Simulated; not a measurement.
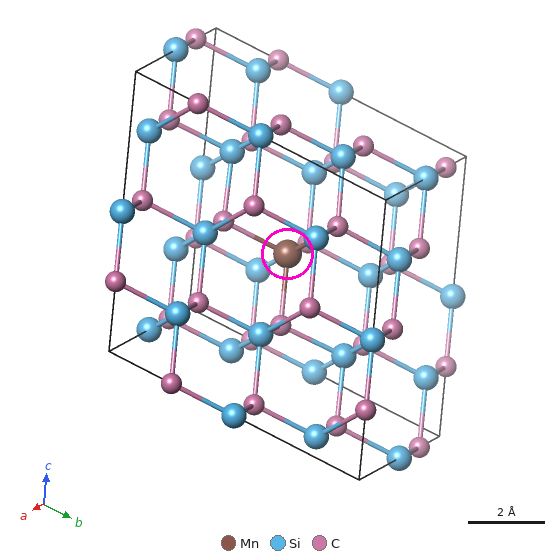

Ball-and-stick representation of a periodic structure, projected slightly off an axis. The edges of the supercell are marked. The host is SiC, in a cell of 32 sites, and the cell carries a charge of -1. A ring marks the defect's site.

**Describe the defect.**

Manganese on a silicon site (a substitutional impurity). It is bonded to four C in a tetrahedral arrangement at about 1.9 Å.

Theory: DFT PBE, scalar-relativistic, plane waves, PAW. Numerical settings: a cutoff energy of 420 eV, a 1×1×1 k-point grid, Gaussian smearing of 0.01 eV, collinear spins.

**Is the defect spin-polarised?**

Yes, 4.0 μB in the cell.

The atoms were relaxed in the host's cell with the program, DFT PBE, scalar-relativistic, plane waves, PAW.

Time and hardware: the PBE relaxation behind this (32 atoms in its input) needed 5.3 s of wall time on 4 threads of Arm Neoverse V1, with a peak memory of 0.61 GiB. The machine was shared, so the time is rough. The program was a development build.
